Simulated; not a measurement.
# Ti2CF2 (model structure) sheet: optical absorption, part 2 of 2

Aim: how much light one layer of Ti2CF2 (model structure) absorbs, and at which energies. The cell was made here by substitution or stacking, whether or not such a phase is known.

DFT, PBE, plane-wave PAW, default files, scalar-relativistic, independent-particle optical response without local fields.

So far: The structure; Relaxation.

### 3. Ground state and bands

First the ground state: is it a metal or has it a gap?

This step: DFT, PBE, plane-wave PAW, default files, scalar-relativistic, ground state.

The cell differs from the one that the last finished run ended in (c 33.401 → 19.780 Å).

File input.yaml:

```yaml
crystal:
  lattice:
    - [3.0534981321, 0.0, 0.0]
    - [-1.526749066, 2.6444069528, 0.0]
    - [0.0, 0.0, 19.78]
  atoms:
    - { symbol: Ti, position: [0.0, 0.0, 0.5575391489] }
    - { symbol: Ti, position: [0.6666666667, 0.3333333333, 0.4424608511] }
    - { symbol: F, position: [0.0, 0.0, 0.3791148915] }
    - { symbol: F, position: [0.6666666667, 0.3333333333, 0.6208851085] }
    - { symbol: C, position: [0.3333333333, 0.6666666667, 0.5] }
kpoints:
  mp_grid: { grid: [10, 10, 1] }
  band_path:
    path:
      - [0.0, 0.0, 0.0]
      - [0.5, 0.0, 0.0]
      - [0.33333333, 0.33333333, 0.0]
      - [0.0, 0.0, 0.0]
    npoints: 20
scf:
  occupations: { method: fermi_dirac, width: 0.05 }
  n_extra_bands: 9
hamiltonian:
  xc: pbe
  pseudopotentials: { kind: paw }
output:
  forces: true
  stress: true
  populations: true
  write_bands: true
```

Started as:

```console
dft run input.yaml --threads 4 --pin off --max-ram 8192MiB --backend cpu --events-out ev --progress --plain --runs-dir out
```

Numbers of over 12 decimals in the logs are rounded to 6 here.

What it wrote:

```text
[...]
Crystal: 5 atoms, lattice volume = 159.717 Å³
Basis set: ecut = 420 eV, 3127 PW (Γ), exchange–correlation on 48×48×270 points (8 copies of the dense FFT grid, shifted against one another)
Bands: 30, of which v1, the nominal top of the filled ones, is band 21 counted from 1 (20 counted from 0)
Symmetry: 12 space group operations
[...]
k-points: 14 of 100
[...]
SCF iter   1: F=—  HF=-6872.486386 eV  |F-HF|=—  |Δ(HF+E_count)|=         —  Δρ=2.49e-3  dr2=1.36e-2  ethr=1.77e-3  ⟨swp⟩=7.6  Hψ=2137  notcnv=0  defer=2
[...]
SCF iter   7: F=-6872.485472 eV  HF=-6872.485472 eV  |F-HF|=6.40e-8  |Δ(HF+E_count)|=   1.96e-7  Δρ=3.76e-6  dr2=2.08e-8  ethr=2.38e-10  ⟨swp⟩=11.7  Hψ=2028  notcnv=0
SCF 1 converged in 7 iterations: F = -6872.485472 eV  dr2 = 2.08e-8
[...]
NSCF: frozen V_eff on 61 k-points
SCF converged after 7 iterations
Free energy (F): -6872.485472 eV
[...]
Internal energy: -6872.471709 eV  (E = F + TS)
E sigma→0 (E₀):  -6872.478591 eV
Entropy (-TS):   -0.013762 eV (-2.752 meV/atom)
Fermi energy:    0.927717 eV
[...]
--- Forces (eV/Å), atoms counted from 1 ---
  atom   1  Ti    -0.00000000    -0.00000000    -0.06332907
  atom   2  Ti     0.00000000     0.00000000     0.06332907
  atom   3  F      0.00000000    -0.00000000    -0.02146083
  atom   4  F     -0.00000000     0.00000000     0.02146083
  atom   5  C      0.00000000    -0.00000000     0.00000000
  max |Σ_I F_I| component: 1.85e-17 eV/Å
--- Stress (GPa, compression-positive) ---
        0.024568       0.000000      -0.000000
        0.000000       0.024568      -0.000000
       -0.000000      -0.000000      -0.041944
  P = ⅓ Tr σ = 0.0024 GPa (0.024 kbar)
--- Band table (eV; the first three rows and the last of 14) ---
  k-point 0: bands = [... 17 lower, -2.8351, -1.6703, -1.6703, 0.9228, 0.9228, 1.2078, 2.5422, 2.5422, ... 5 higher]
  k-point 1: bands = [... 17 lower, -2.7705, -2.0132, -1.7433, 0.7409, 1.0955, 1.3200, 2.4630, 2.5663, ... 5 higher]
  k-point 2: bands = [... 17 lower, -2.7079, -2.6505, -1.8766, 0.2574, 1.5381, 1.6610, 2.4742, 2.5652, ... 5 higher]
  k-point 13: bands = [... 17 lower, -3.5154, -3.2459, -2.4621, 1.2623, 1.6133, 2.3611, 2.8428, 2.9400, ... 5 higher]
--- Löwdin populations: 5 sites ---
  site symbol       q [e]
     0     Ti     11.0201
     1     Ti     11.0201
     2      F      7.4855
     3      F      7.4855
     4      C      4.8535
  spilling = 0.003219 (of n_electrons = 42.000000)
```

The job ended after 2 s (4 threads of AMD EPYC 7R13 (Zen 3), shared host; peak memory 0.59 GiB; 7.1 s of CPU time).

This run has no spin polarisation, although Ti can carry a moment.

Read-outs, printed or worked out from the files:

```
free energy         : -6872.4855 eV
Fermi energy        : 0.9277 eV
electrons           : 42
symmetry operations : 12
gap on the path     : 0 eV
```

There are states at the Fermi level within the smearing, so the occupations stay smeared and the carriers get a Drude term. The cell is left with forces up to 0.06 eV/Å after its relaxation.

The electronic bands at the labelled points (eV, zero at the Fermi level; # counts the bands kept):

```csv
point,#8,#9,#10,#11,#12,#13,#14,#15
Γ,-3.76,-2.60,-2.60,-0.01,-0.01,0.28,1.61,1.61
M,-4.65,-3.37,-2.91,-1.70,1.61,1.92,2.20,2.31
K,-4.34,-4.34,-3.38,0.45,1.02,1.02,2.01,2.01
Γ,-3.76,-2.60,-2.60,-0.01,-0.01,0.28,1.61,1.61
```

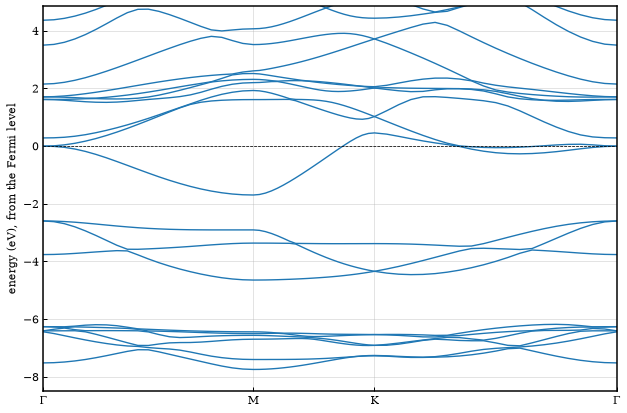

Electronic bands along the path.

### 4. Spectrum

The spectrum is a sum over vertical transitions between filled and empty bands at the fixed density, so many empty bands are needed.

This step: DFT, PBE, plane-wave PAW, default files, scalar-relativistic, independent-particle optical response without local fields.

input.yaml, the sections that differ from step 3:

```yaml
kpoints:
  mp_grid: { grid: [13, 13, 1] }
scf:
  occupations: { method: fermi_dirac, width: 0.05 }
output:
  optics:
    e_range: [0, 20]
    de: 0.05
    sigma: 0.1
    drude_damping: 0.05
    nscf_kmesh: { grid: [18, 18, 1] }
    bands: { spectra_wanted_up_to: 20 }
# crystal, hamiltonian: as in step 3
```

What it wrote:

```text
[...]
Crystal: 5 atoms, lattice volume = 159.717 Å³
Basis set: ecut = 420 eV, 3127 PW (Γ)
Bands: 26, of which v1, the nominal top of the filled ones, is band 21 counted from 1 (20 counted from 0)
Symmetry: 12 space group operations
[...]
k-points: 21 of 169
[...]
SCF iter   1: F=—  HF=-6872.479190 eV  |F-HF|=—  |Δ(HF+E_count)|=         —  Δρ=2.56e-3  dr2=1.46e-2  ethr=1.77e-3  ⟨swp⟩=7.2  Hψ=2606  notcnv=0
[...]
SCF iter  10: F=-6872.477053 eV  HF=-6872.477053 eV  |F-HF|=1.73e-11  |Δ(HF+E_count)|=  3.64e-11  Δρ=3.88e-8  dr2=1.40e-12  ethr=1.00e-12  ⟨swp⟩=4.6  Hψ=1522  notcnv=0
SCF 1 converged in 10 iterations: F = -6872.477053 eV  dr2 = 1.40e-12
[...]
WARN: output.optics: on 13 of the rows wanted, those up to 20.000 eV, the energy-loss function is not bounded in the bands left out, and is left empty along some axis. In full: what the bands over the 84 summed would add to eps1, eps2 and the energy-loss function is held between a lower and an upper bound (6 Lanczos steps). eps1, eps2 and their loss function (loss_summed_bands) are given on every row as the summed ba [...]
SCF converged after 10 iterations
Free energy (F): -6872.477053 eV
[...]
Internal energy: -6872.460801 eV  (E = F + TS)
E sigma→0 (E₀):  -6872.468927 eV
Entropy (-TS):   -0.016252 eV (-3.250 meV/atom)
Fermi energy:    0.959674 eV
[...]
--- Band table (eV; the first three rows and the last of 21) ---
  k-point 0: bands = [... 17 lower, -2.8356, -1.6705, -1.6705, 0.9261, 0.9261, 1.2125, 2.5467, 2.5467, ... 1 higher]
  k-point 1: bands = [... 17 lower, -2.7939, -1.8836, -1.7160, 0.8215, 1.0303, 1.2744, 2.4897, 2.5576, ... 1 higher]
  k-point 2: bands = [... 17 lower, -2.7169, -2.3688, -1.8169, 0.5033, 1.3124, 1.4875, 2.4457, 2.5650, ... 1 higher]
  k-point 20: bands = [... 17 lower, -3.5012, -3.2892, -2.4587, 1.3029, 1.6938, 2.2696, 2.8676, 2.9493, ... 1 higher]
```

Wall time 32 s (4 threads); peak memory 1.4 GiB.

This step gave:

* strongest absorbance peak: 5.403 eV
* peak absorbance: 26.37 %
* bands summed: 84
* spectra valid up to: 27.90 eV
* program's estimate of the k-sum error in Im epsilon: 0.19 %
* electrons in the f-sum: 24.01

The absorbance of the free sheet, E ∥ x or y has structure finer than the step of the table below, so its rows give means over 1 eV, whole bins alone (the curve runs from 0.3 to 20 eV). Peaks (eV: height): 5.4: 26.4, 8.7: 23.7, 13.8: 8.38, 19.4: 8.21.

The absorbance of the free sheet, E ∥ x or y by photon energy; means over each step:

```csv
photon energy (eV),"absorbance of the free sheet, E ∥ x or y (%)"
1,1.82
2,2.39
3,2.72
4,3.21
5,13.0
6,10.8
7,6.24
8,9.51
9,12.5
10,4.25
11,5.69
12,7.56
13,6.99
14,7.01
15,5.97
16,5.59
17,6.71
18,6.81
19,7.36
```

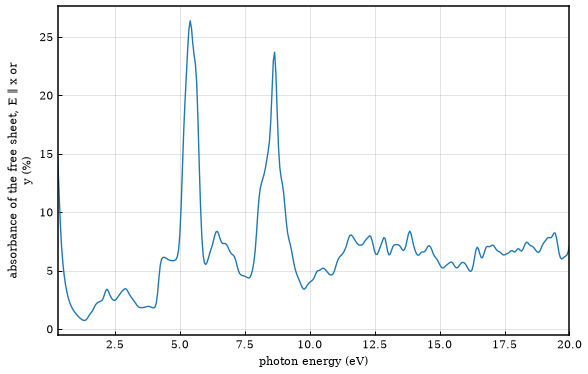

Absorbance of the free sheet, E ∥ x or y, plotted against photon energy.

The Im polarisability per area, E ∥ x or y has structure finer than the step of the table below, so its rows give means over 2 eV, whole bins alone (the curve runs from 0.3 to 20 eV). Peaks (eV: height): 2.2: 2.52, 5.4: 10.8, 8.7: 5.78.

Im polarisability per area, E ∥ x or y against photon energy; means over each step:

```csv
photon energy (eV),"Im polarisability per area, E ∥ x or y (Å)"
2,1.70
4,1.48
6,4.14
8,2.35
10,0.883
12,1.01
14,0.830
16,0.609
18,0.638
```

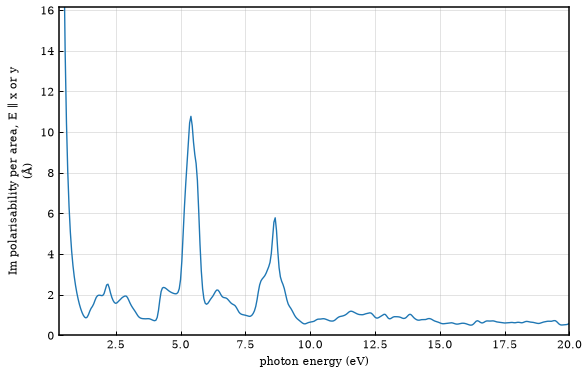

Im polarisability per area, E ∥ x or y, plotted against photon energy. Below 1 eV the curve runs off the scale.

The Re polarisability per area, E ∥ x or y by photon energy:

```csv
photon energy (eV),"Re polarisability per area, E ∥ x or y (Å)"
1,-16.4
2,-1.31
3,-0.0536
4,2.34
5,5.58
6,-2.19
7,-0.731
8,1.66
9,-2.47
10,-0.723
11,-0.148
12,-0.328
13,-0.478
14,-0.542
15,-0.465
16,-0.287
17,-0.230
18,-0.218
19,-0.204
20,-0.175
```

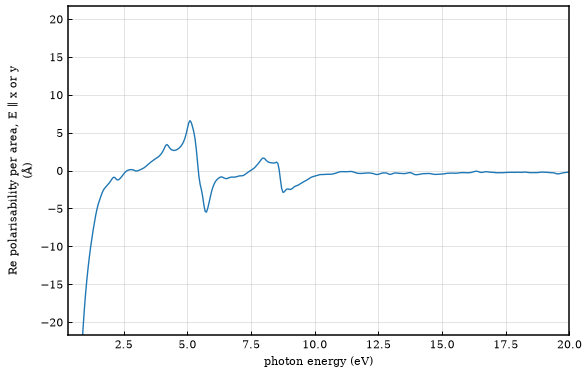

Re polarisability per area, E ∥ x or y, plotted against photon energy. Below 1 eV the curve runs off the scale.

### 5. Outcome

```yaml
gap_on_the_path: 0 eV
strongest_absorbance_peak: 5.40 eV
peak_absorbance: 26.4 %
```

**Reading.** At this level (PBE, independent particles) the Ti2CF2 sheet is metallic or nearly so and absorbs 3.2 % of green light at normal incidence. In the base run the highest peak of the absorbance, the carriers’ rise at the lowest energies apart, is 26.4 % of normally incident light, at 5.40 eV (E ∥ x, up to 20 eV). The carriers' damping of 0.05 eV is typed, not computed; it shapes the response at the lowest energies. The run has no spin polarisation; magnetic order or correlation, untested here, could change the spectrum. In the base run the cell is 19.8 Å high, and the in-plane polarisability is (ε − 1) times that height over 4π; a run in another cell uses its own height. The Fermi-Dirac width of 0.05 eV acts as an electron temperature of 580 K in the carriers' term.

[Logs are printed without paths, hosts, clocks, repeated set-up lines and the standing remarks that a program may print on its own settings, such as how far it seeks lower states.]

[Hosts, paths, dates, database ids (printed as entryN), source tags and the programs' standing remarks are cut or masked in the printed files.]
